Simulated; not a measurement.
# BP (F-43m): H_i (bond centre, by P), q = −1, part 2 of 2

How does the lattice of BP (F-43m) respond to H_i (bond centre, by P) at charge −1, and which states lie at the filling edge? The model is a cell of 54 host atoms with 1 H put in.

Plane-wave PAW DFT, r2SCAN; relaxation and single points of a defect supercell at fixed charge in a uniform background.

So far. Step 2 (Geometry, r2SCAN): Among the bonds that opened: P10–B35 1.96 to 2.89 Å.

## Step 3: Levels and charges at this geometry

Level of this step: plane-wave PAW DFT, r2SCAN; single point of a charged defect supercell on the structure relaxed with r2SCAN.

This run also reports how far each state near the gap is spread.

Contents of qm1.point/input.yaml:

```yaml
crystal:
  checkpoint: "../qm1.relax.run"
  host: checkpoint
total_charge: -1
basis:
  ecutwfc: 500
  xc_grid: 2
hamiltonian:
  xc: r2scan
kpoints:
  mp_grid: { grid: [2, 2, 2], shift: [0.5, 0.5, 0.5] }
scf:
  occupations: { method: fixed }
  max_iter: 60
output:
  forces: true
  eigenvalues: true
  charged_corrections:
    epsilon: 9.31
    static_epsilon: 9.42
    defect_position: [0.291667, 0.625, 0.625]
  eigenstates: { localisation: true }
  populations: true
  band_densities: [{ bands: [v1, v1] }, { bands: [c1, c1] }]
  write_density: true
  write_potential: true
  volumetric_format: npy
  elf: true
checkpoint:
  read: "../qm1.relax.run"
  write: "../qm1.point.run"
  compress: false
  write_wavefunctions: false
  write_every: 100000
```

The run is started by

```sh
dft run input.yaml --threads 4 --pin off --max-ram 7536MiB --backend cpu --events-out ev --progress --plain --runs-dir out
```

Numbers of over 12 decimals in the logs are rounded to 6 here.

Log:

```text
[...]
Warning: the atoms were moved onto the symmetric positions of the space group found under crystal.symmetry.tolerance 1.0e-5 (fractional; [...]
Warning: checkpoint.read: the run can stay near the saved state's solution: 12 site(s) moved relative to the saved geometry (max |Δs| = 2.298e-6 fractional); [...]
crystal.checkpoint: the structure is that of <dir>, a `relax` run, at its step 9: its result, under r2scan at a charge of -1 e; 55 atoms read, 0 with a starting moment; crystal.structure_sha256 for this input is
[...]
Crystal: 55 atoms, lattice volume = 630.197 Å³
Basis set: ecut = 500 eV, 16049 PW (Γ), exchange–correlation on 144×144×144 points (8 copies of the dense FFT grid, shifted against one another)
Bands: 164, of which v1, the nominal top of the filled ones, is band 109 counted from 1 (108 counted from 0)
Symmetry: 2 space group operations
[...]
k-points: 3 of 8 (time reversal used)
[...]
SCF iter   3: F=-24753.166036 eV  HF=-24753.166036 eV  |F-HF|=4.66e-10  |Δ(HF+E_count)|=   7.92e-9  Δρ=5.02e-7  dr2=1.78e-9  dr2_τ=3.97e-10  ethr=5.08e-12  ⟨swp⟩=7.0  Hψ=2392  notcnv=0
SCF 1 converged in 3 iterations: F = -24753.166036 eV  dr2 = 1.78e-9
[...]
SCF converged after 3 iterations
Free energy (F): -24753.166036 eV
[...]
Internal energy: -24753.166036 eV  (E = F + TS)
E sigma→0 (E₀):  -24753.166036 eV
Fermi energy:    10.339611 eV
[...]
--- Forces (eV/Å), atoms counted from 1 ---
  atom   1  B      0.00039711    -0.00017106    -0.00010156
  atom   2  P     -0.00033279    -0.00024401    -0.00030288
  [... 7 atoms left out ...]
  atom  10  P     -0.00106279    -0.00106279    -0.00127240
  [... 1 atom left out ...]
  atom  12  P     -0.00079014    -0.00079014     0.00092297
  [... 3 atoms left out ...]
  atom  16  P     -0.00072604     0.00135495    -0.00024881
  atom  17  B     -0.00186812    -0.00083150    -0.00081678
  [... 8 atoms left out ...]
  atom  26  P      0.00020619     0.00115400     0.00033054
  [... 1 atom left out ...]
  atom  28  P      0.00135495    -0.00072604    -0.00024881
  atom  29  B     -0.00083150    -0.00186812    -0.00081678
  [... 3 atoms left out ...]
  atom  33  B     -0.00082419    -0.00082419    -0.00195652
  [... 1 atom left out ...]
  atom  35  B      0.00056970     0.00056970     0.00098557
  [... 19 atoms left out ...]
  atom  55  H      0.00115682     0.00115682     0.00030196
  max |Σ_I F_I| component: 3.78e-3 eV/Å
--- Charged-cell corrections in eV (Makov–Payne, q = -1.000 e, ε = 9.310 of the electrons, 9.420 with the ions) ---
[...]
E_corr1          = +0.260527  (monopole, q²α_M/2εL)
  F Makov-Payne    = n/a  (the rows are of the electrons' constant alone; dft place-levels tells what screens the charge)
[...]
--- Band table (eV) ---
[...]
[... further k-points left out ...]
--- Löwdin populations: 55 sites ---
  site symbol       q [e]
     0      B      3.7014
     1      P      4.2598
  [... 7 atoms left out ...]
     9      P      4.4571
  [... 1 atom left out ...]
    11      P      4.2272
  [... 3 atoms left out ...]
    15      P      4.2272
    16      B      3.7311
  [... 8 atoms left out ...]
    25      P      4.2508
  [... 1 atom left out ...]
    27      P      4.2272
    28      B      3.7311
  [... 3 atoms left out ...]
    32      B      3.7311
  [... 1 atom left out ...]
    34      B      3.7086
  [... 19 atoms left out ...]
    54      H      0.9643
  spilling = 0.009112 (of n_electrons = 218.000000)
--- Band densities, each state counted as filled ---
  window                                       electrons  max residual (eV)  cut levels
  bands: [v1, v1]                               2.000000             2.1e-9           0
  bands: [c1, c1]                               2.000000             1.3e-4           1
```

The job ended after 39 s (4 threads of Arm Neoverse V1, shared host; peak memory 2.2 GiB; 2.5 min of CPU time).

Reading the cycles: dr2 is the Hartree energy of the density residual (eV), the measure of convergence; HF is the Harris–Foulkes estimate of the energy, which meets the free energy F at convergence.

States next to the filling edge at the first k-point, on the run's own zero (eigenstates.tsv). The participation number counts the atoms that a state is spread over, of 55; bands count from 0.

| spin | band | energy (eV) | occupation | participation | largest share on | share |
| --- | --- | --- | --- | --- | --- | --- |
| both | 103 | 8.030 | 2.00 | 50.0 | B31 | 0.03 |
| both | 104 | 8.030 | 2.00 | 50.0 | B23 | 0.03 |
| both | 105 | 8.180 | 2.00 | 54.6 | H55 | 0.02 |
| both | 106 | 8.973 | 2.00 | 53.0 | B31 | 0.03 |
| both | 107 | 8.973 | 2.00 | 53.0 | B23 | 0.03 |
| both | 108 | 10.078 | 2.00 | 11.7 | P10 | 0.26 |
| both | 109 | 11.047 | 0.00 | 53.8 | P38 | 0.02 |
| both | 110 | 11.047 | 0.00 | 53.8 | P38 | 0.02 |
| both | 111 | 11.135 | 0.00 | 50.5 | B35 | 0.04 |
| both | 112 | 11.395 | 0.00 | 51.0 | P2 | 0.03 |
| both | 113 | 11.395 | 0.00 | 51.0 | P34 | 0.03 |

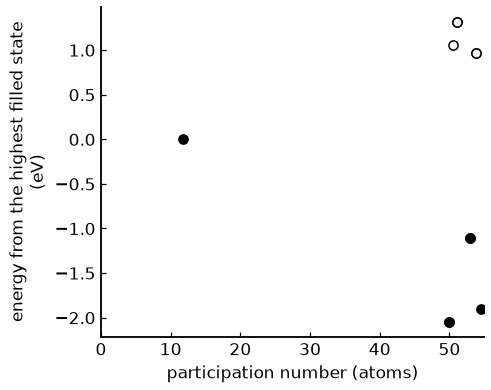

States next to the filling edge at the first k-point: energy against spread. Filled marks are occupied, open marks empty.

Under r2SCAN at the first k-point of a 2×2×2 shifted mesh, the highest filled state is spread over 12 of 55 atoms, and the lowest empty one, 0.97 eV above it, is spread over 54 of 55 atoms.

Valence electrons by atom (Löwdin), nearest atoms first, with the excess over far atoms of the same element, which can also hold differences between inequivalent host sites (the log counts sites from 0):

| atom | distance from the centre (Å) | electrons | excess |
| --- | --- | --- | --- |
| H55 | 0.06 | 0.964 | - |
| B35 | 1.24 | 3.709 | 0.002 |
| P10 | 1.65 | 4.457 | 0.208 |
| P28 | 2.50 | 4.227 | -0.022 |
| P16 | 2.51 | 4.227 | -0.022 |
| P12 | 2.51 | 4.227 | -0.022 |
| B33 | 2.53 | 3.731 | 0.025 |
| B29 | 2.54 | 3.731 | 0.025 |

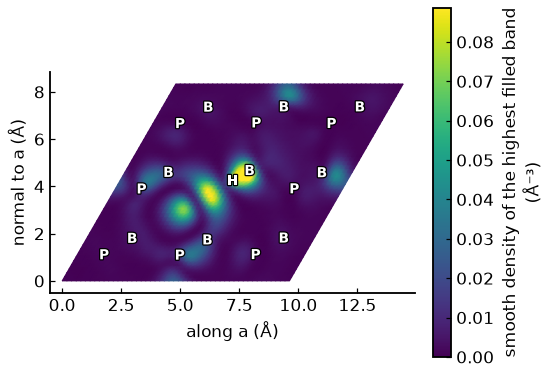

Smooth density of the highest filled band in the ac plane at fractional y = 0.625, through the centre, with atoms of P and B and H within 0.45 Å of it.

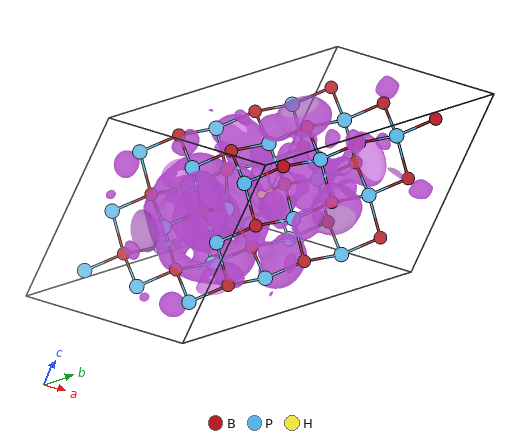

Surface of smooth density of the highest filled band = 0.0038 Å⁻³, which holds about 70 % of the integral of its size.

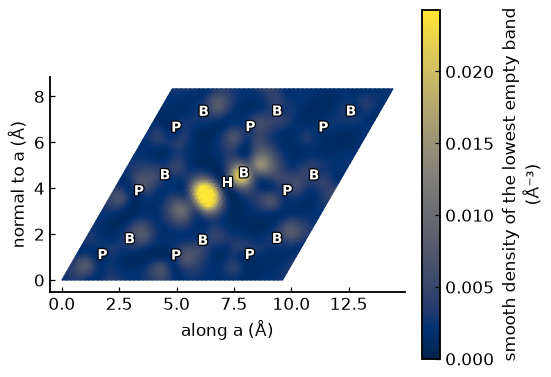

Smooth density of the lowest empty band in the ac plane at fractional y = 0.625, through the centre, with atoms of P and B and H within 0.45 Å of it.

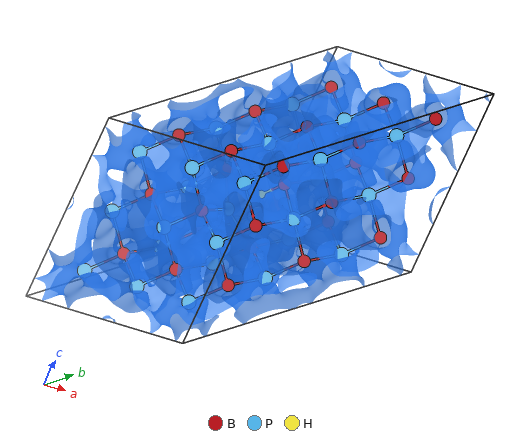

Surface of smooth density of the lowest empty band = 0.0028 Å⁻³, which holds about 70 % of the integral of its size.

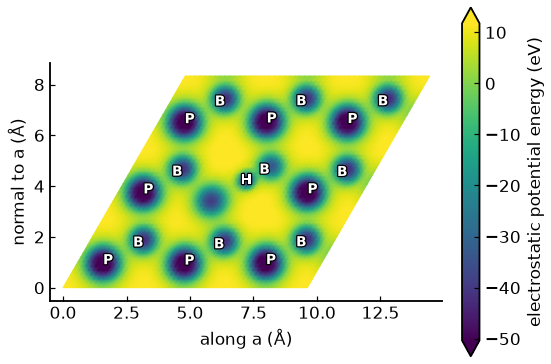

Electrostatic potential energy in the ac plane at fractional y = 0.625, through the centre, with atoms of P and B and H within 0.45 Å of it. With pseudopotentials it is smooth inside the atoms' cores, unlike the true potential.

## Step 4: Results

| Property | Result |
| --- | --- |
| charge | −1 |
| total moment | none, the run has no spin polarisation |
| energy gained in the first finished relaxation of this state as set up | 6.67 eV, from the start as set up |
| largest displacement from the places given at the start | 0.67 Å |
| neighbours of H55 | B 1.19, P 1.71, P 2.47, P 2.47, P 2.47, B 2.58, B 2.58, B 2.58 Å |
| highest filled state at the first k-point | spread over 12 of 55 atoms |
| lowest empty state at the first k-point | 0.97 eV above it, spread over 54 of 55 atoms |

What this shows: At charge −1 the cell relaxes by 6.67 eV from its start (a figure that depends in part on that start) in its first finished relaxation; after the last one (r2SCAN) atoms stand up to 0.67 Å from the places given at the start; at the first k-point the highest filled state is spread over 12 of 55 atoms and the lowest empty one lies 0.97 eV above it. place-levels (r2SCAN) holds charge −1 at 0 μB (lowest) and 2 μB (0.38 eV over the lowest), and puts (0/−1) at 1.53 eV above the valence top, with a gap of 1.41 eV. The energy fell by 6.670 eV from the randomly displaced start; against the sites as typed, P10 ends farthest off, by 0.67 Å, once the mean shift is taken out. Against a neutral run at the same places, place-levels reads the difference in charge as narrow (1.36 Å where it is widest against the cell, wide from 1.36 Å); the carrier so read can be that of either run. Keep in mind: r2SCAN makes the gap too small and tends to spread out bound carriers.

[Logs are printed without paths, hosts, clocks, repeated set-up lines and the standing remarks that a program may print on its own settings, such as how far it seeks lower states.]

[Hosts, paths, dates, database ids (printed as entryN), source tags and the programs' standing remarks are cut or masked in the printed files.]

[A defect's name tells the site on which it was built; relaxed atoms can leave that site.]

[For some hosts the program warned that the k-mesh of the response run may be too coarse for force constants and the static dielectric constant; such warnings are not shown here.]
